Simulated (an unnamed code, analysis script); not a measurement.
# MnPd: which way do the moments want to turn?

MnPd (space group P4/mmm, No. 123), a = 2.877 Å and c = 3.585 Å. In a spin spiral the moment turns by a fixed angle from cell to cell, set by the wavevector q: Γ is the ferromagnet. The energies were computed in the unnamed code with LDA, for flat spirals of the Mn moments (3.80 μB at Γ), without spin–orbit coupling.

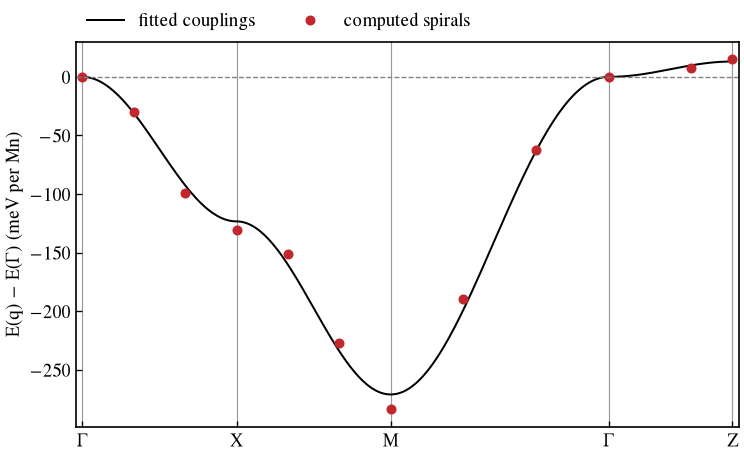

The lowest of the computed points lies at M, q = (0.5, 0.5, 0) in units of the primitive cell's reciprocal vectors, 283.7 meV per Mn below the ferromagnet. There the moments alternate between two opposite directions, so the crystal prefers an antiferromagnetic order on this path. The line is a Heisenberg model with three shells of couplings, fitted to all spirals that were run; it misses the points shown by 12.7 meV at most. Its strongest coupling is −33.9 meV, between Mn atoms 2.88 Å apart (each pair counted twice in the energy, positive for parallel). The measured Néel temperature is about 780 K (arXiv:2003.11569), though the pattern of that order isn't compared here.

Measured cost of this study's runs, whether or not they are used above (unnamed code, SCF, from a saved state, LDA, spin spiral, MnPd, 2 atoms, k-mesh 12×12×12, cutoff 420 eV): 11 runs, 48 s to 4.3 min each, on 1 thread of Arm Neoverse V2, shared host.

Each time is that of one step. Some steps read the files of earlier runs, which need not all be listed here.
